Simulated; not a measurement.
# The crystal structure of Cd₃P₂

Cd₃P₂ in the cubic space group Pn3̄m, with a = 6.253 Å. This is the relaxed structure, by PBE.

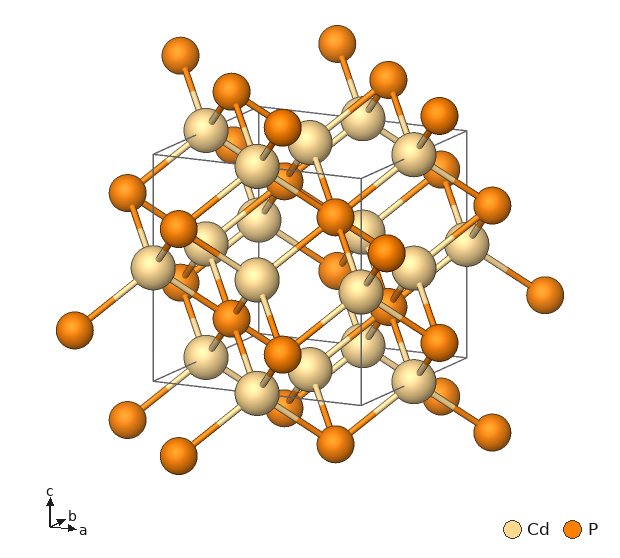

Thin lines mark the conventional cell. Atoms beyond the cell are drawn where they complete the neighbours of those inside.

## Questions

1. By how many P atoms is Cd surrounded, and in which shape?
2. And seen from P: to which atoms is it bound?
3. Which formula do these two numbers give?

## Answers

1. Four P, at the corners of a regular tetrahedron, 2.71 Å away.
2. To six Cd.
3. Each Cd has 4 bonds to P and each P has 6 to Cd, so there are 4/6 P for each Cd: Cd₃P₂.

Cost of the run (cell relaxation, PBE, Cd3P2, 10 atoms, k-mesh 6×6×6, cutoff 420 eV): 39 s of wall time on 4 threads of Arm Neoverse V1, shared host.
